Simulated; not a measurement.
# PdTe: phonon dispersion

PdTe in the hexagonal space group P6₃/mmc; a = 4.157 Å and c = 5.612 Å. The phonons were computed with PBEsol by linear response on a 3 × 3 × 2 mesh of wavevectors, at the computed lattice constants. The density of states is smoothed a little. Dots mark the points of the path between which the lines are smooth curves.

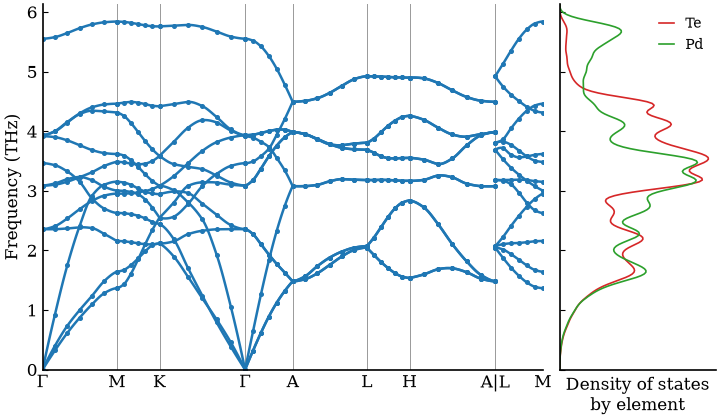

The primitive cell holds four atoms, which makes 12 branches: three acoustic ones and nine optical ones. On the lines shown the spectrum ends at 5.84 THz, at M. Half of the modes lie below 3.24 THz. Along Γ–A, for example, the two lowest branches coincide: they are the transverse acoustic pair, which reaches 1.48 THz at A. Next to Γ, towards M, the slopes of the three acoustic branches are 1.4, 1.7 and 4.0 km/s; these are the speeds of sound in that direction.

The run (DFPT phonons and electron-phonon coupling, PBEsol, TePd, 4 atoms, k-mesh 9×9×6, cutoff 420 eV, q-mesh 3×3×2, dense mesh 12×12×8) took 42 s on 1 × NVIDIA GB200 (shared by up to 2 runs) with 16 threads of Arm Neoverse V2, shared host.
